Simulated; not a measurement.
## Run report: LaTi$_{23}$O$_{32}$ (charge −1), single-point calculation (part 1 of 3)

The run: single-point calculation of LaTi$_{23}$O$_{32}$ (defect cell, 56 atoms in the cell, total charge −1). Method and program: DFT PBE, scalar-relativistic, plane waves, PAW, spin-polarised.

The structure derives from a Materials Project entry.

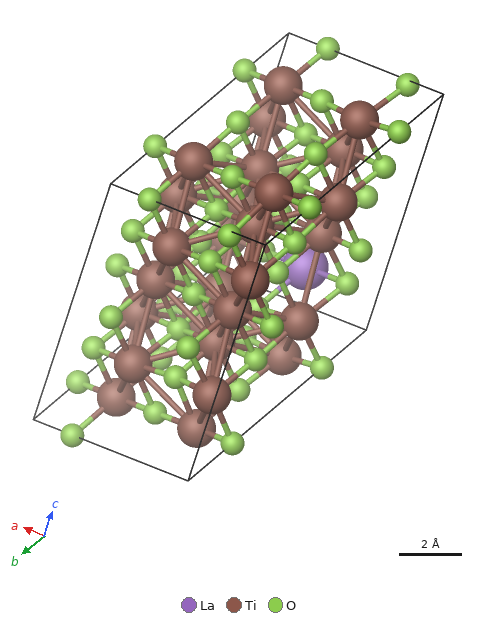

Fig. 1: The input geometry (ball-and-stick view of the cell of the calculation, seen at an oblique angle). An atom can appear more than once, as a periodic image.

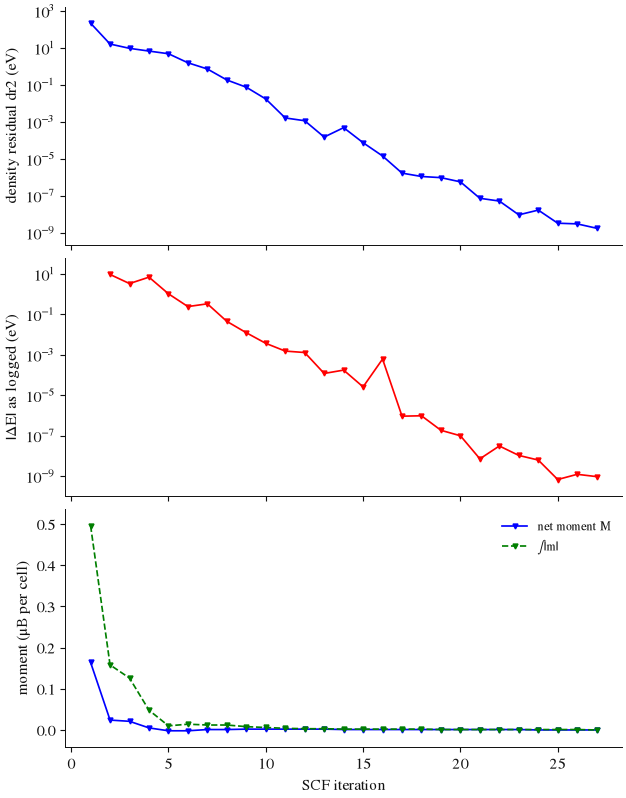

Fig. 2: Convergence of the self-consistent field: density residual dr2, size of the energy change and magnetic moment against the SCF iteration. The residual comes down, with one marked jump up, by a factor of about 3, at step 14. The net moment goes from 0.2 to 0.0 μB per cell, and ∫|m| falls to zero.

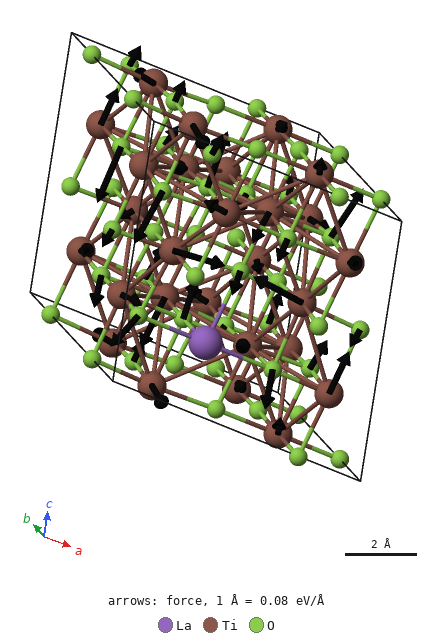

Fig. 3: Forces on the atoms as black arrows (ball-and-stick view of the cell of the calculation, seen slightly off an axis); the smallest are left out. The largest act on O34, O37, O49 (0.14 eV/Å); Ti12 (0.14 eV/Å); O52 (0.14 eV/Å); Ti6, Ti9 (0.13 eV/Å), among others. Atoms are counted from 1 in the order of the input and aren't labelled in the picture. The geometry is not a stationary point of this energy.

The input and output of the run follow.

## Input
```yaml
crystal:
  lattice:
    - [8.263636, 0.0, 0.0]
    - [0.0, 8.263636, 0.0]
    - [-4.131818, -4.131818, 8.178268]
  atoms:
    - { symbol: La, position: [0.3747506416, 0.1247518449, 0.2498434497], spin: 0.2 }
    - { symbol: Ti, position: [0.3745812771, 0.1247792205, 0.7497195307] }
    - { symbol: Ti, position: [0.8746095962, 0.1247545829, 0.7496820837] }
    - { symbol: Ti, position: [0.8728343723, 0.1228460775, 0.246049646] }
    - { symbol: Ti, position: [0.374540071, 0.6247738001, 0.7496456255] }
    - { symbol: Ti, position: [0.376584163, 0.6266577028, 0.2536170072] }
    - { symbol: Ti, position: [0.8746644555, 0.6247993492, 0.2497863127] }
    - { symbol: Ti, position: [0.8746016958, 0.6248127833, 0.7497275331] }
    - { symbol: Ti, position: [0.2447294888, 0.2545758073, 0.5094108901] }
    - { symbol: Ti, position: [0.244701559, 0.2544343945, -0.0100923773] }
    - { symbol: Ti, position: [0.7502649187, 0.2489556039, 0.0009978202] }
    - { symbol: Ti, position: [0.7642983452, 0.2546437007, 0.5094385758] }
    - { symbol: Ti, position: [0.2447231207, 0.7352542173, -0.0101064631] }
    - { symbol: Ti, position: [0.2502824315, 0.7490522084, 0.4982963506] }
    - { symbol: Ti, position: [0.7474791143, 0.7490035601, 0.4982626092] }
    - { symbol: Ti, position: [0.7502638089, 0.7519191662, 0.0010638271] }
    - { symbol: Ti, position: [0.1200284125, 0.3793058787, 0.2496329372] }
    - { symbol: Ti, position: [0.1244891972, 0.3747902435, 0.7497142586] }
    - { symbol: Ti, position: [0.6315272796, 0.3816722136, 0.7635493991] }
    - { symbol: Ti, position: [0.6292251882, 0.379356237, 0.2497165455] }
    - { symbol: Ti, position: [0.1177523479, 0.8678975686, 0.735960721] }
    - { symbol: Ti, position: [0.1199748783, 0.8700699084, 0.249601485] }
    - { symbol: Ti, position: [0.6291947052, 0.8700893613, 0.2496755499] }
    - { symbol: Ti, position: [0.6246085191, 0.8747703276, 0.749735265] }
    - { symbol: O, position: [0.2343843479, -0.0153346693, -0.0307550387], spin: 0.2 }
    - { symbol: O, position: [0.2503352073, -0.0005808675, 0.4993666657] }
    - { symbol: O, position: [0.748542675, -0.0005700906, 0.4993833356] }
    - { symbol: O, position: [0.7486223367, -0.0012759772, -0.0023914127] }
    - { symbol: O, position: [0.2503159463, 0.499730635, 0.499361382] }
    - { symbol: O, position: [0.2506697954, 0.5008144821, 0.0018656017] }
    - { symbol: O, position: [0.7529999916, 0.5031792524, 0.0065133636] }
    - { symbol: O, position: [0.7485657305, 0.4997704089, 0.4994165267] }
    - { symbol: O, position: [0.1041998554, 0.1248845298, 0.2499916165], spin: 0.2 }
    - { symbol: O, position: [0.1176743347, 0.1169446698, 0.7358552908] }
    - { symbol: O, position: [0.6227207664, 0.1224830685, 0.7459502996] }
    - { symbol: O, position: [0.6454593395, 0.124908235, 0.2500239278], spin: 0.2 }
    - { symbol: O, position: [0.1176353768, 0.6187694087, 0.7358423594] }
    - { symbol: O, position: [0.1202283151, 0.6200631386, 0.2403836969] }
    - { symbol: O, position: [0.6196858727, 0.6200422629, 0.2403482566] }
    - { symbol: O, position: [0.6227138585, 0.6232570362, 0.7459814439] }
    - { symbol: O, position: [-0.0004656604, 0.2489794983, -5.3003e-05] }
    - { symbol: O, position: [-0.0014154371, 0.2486774321, 0.4975223153] }
    - { symbol: O, position: [0.5148082692, 0.2650684292, 0.530348726], spin: 0.2 }
    - { symbol: O, position: [0.4999509012, 0.2490195827, -3.8935e-06] }
    - { symbol: O, position: [-0.0037959286, 0.7463506814, 0.4929642906] }
    - { symbol: O, position: [-0.0004542925, 0.7507932175, -3.15417e-05] }
    - { symbol: O, position: [0.499934548, 0.7507951205, -2.47024e-05] }
    - { symbol: O, position: [0.5006919348, 0.7508372584, 0.5018662121] }
    - { symbol: O, position: [0.382331605, 0.3816470198, 0.7634041981] }
    - { symbol: O, position: [0.37445016, 0.3951121432, 0.2493025186], spin: 0.2 }
    - { symbol: O, position: [0.8792419909, 0.3790669227, 0.2588944618] }
    - { symbol: O, position: [0.8804952691, 0.3816823424, 0.7635111182] }
    - { symbol: O, position: [0.374429009, 0.8538472639, 0.24928077], spin: 0.2 }
    - { symbol: O, position: [0.3768333536, 0.876632569, 0.7534339481] }
    - { symbol: O, position: [0.8760894856, 0.8766046935, 0.7533736997] }
    - { symbol: O, position: [0.8792661701, 0.8796179831, 0.2590047034] }
magnetization:
  spin_polarized: true
total_charge: -1
basis:
  ecutwfc: 420
  fft_grid_basis: typed
kpoints:
  mp_grid: { grid: [2, 2, 2] }
hamiltonian:
  xc: pbe
  pseudopotentials: { kind: paw }
scf:
  occupations: { method: gaussian, width: 0.05 }
output:
  forces: true
  stress: false
  eigenvalues: true
  bader: true
  write_density: true
  volumetric_format: npy
  populations: true
```

Launched with:
```bash
dft run input.yaml --threads 8 --pin off --max-ram 16384MiB --backend cpu --events-out ev --progress --plain --runs-dir out
```

## The program's output
```
La: projections on atomic orbitals take those of the free atom [Kr 4d10] 4f0 5s2 5p6 5d1 6s2, of charge +0.00 (hamiltonian.pseudopotentials.projection_atoms); the dataset's partial waves leave at most 1.9e-5 of an orbital's norm unspanned inside its sphere
Engine: dft, x86_64-unknown-linux-gnu
Pseudopotentials: kind: paw
Pseudopotential: La, paw, valence charge 11, recommended cutoff 420 eV (normal), La.paw
Pseudopotential: Ti, paw, valence charge 12, recommended cutoff 420 eV (normal), Ti.paw
Pseudopotential: O, paw, valence charge 6, recommended cutoff 420 eV (normal), O.paw
Functional definition: PBE
  parameter kappa = 0.804
  parameter beta = 0.06672455060314922
  exchange = pbe_x(kappa = kappa, mu = beta*pi^2/3)
  correlation = pbe_c(beta = beta)
Crystal: 56 atoms, lattice volume = 558.475 Å³
Basis set: ecut = 420 eV, 10911 PW (Γ), exchange–correlation on 120×120×144 points (8 copies of the dense FFT grid, shifted against one another)
Bands: 297, of which v1, the nominal top of the filled ones, is band 240 counted from 1 (239 counted from 0)
Symmetry: 1 space group operations
Space group: P1 (ITA 1), of the structure as read, at distance tolerance 8.2e-5 Å
Magnetic group: BNS 1.1 (UNI 1), of the structure as read, at distance tolerance 8.2e-5 Å
k-points: 8
Non-local potential: La, projectors of the file, l = 0: 3, l = 1: 2, l = 2: 2, l = 3: 3
Non-local potential: Ti, projectors of the file, l = 0: 3, l = 1: 2, l = 2: 3, l = 3: 1
Non-local potential: O, projectors of the file, l = 0: 2, l = 1: 2, l = 2: 1
PAW form: soft (Blöchl's): semilocal exchange-correlation on the pseudo side does not see the compensation charge
PAW one-centre angular grid: La, 590 points (default); XC on 64 Gauss nodes
PAW one-centre angular grid: Ti, 590 points (default); XC on 64 Gauss nodes
PAW one-centre angular grid: O, 110 points (default); XC on 64 Gauss nodes
Initial density: superposition of atomic densities (chi_scale 0.1, normalization cell, long waves kept (reshape's long-wave potential 0.08 eV rms))
Starting moments: Σ|m| = 1.4 μB on 7 of 56 sites
Initial wavefunctions: pseudopotential atomic-orbital guess
Functional: x = pbe(κ = 0.804, μ = 0.2195149727645171), c = pbe(β = 0.06672455060314922)
```

Cost: the run behind this (56 atoms in its input) needed 3.5 min (wall time) on 8 threads of Intel Xeon Platinum 8259CL (Skylake/Cascade Lake), with a peak memory of 6.6 GiB. The host was shared with other jobs. The program was a development build.
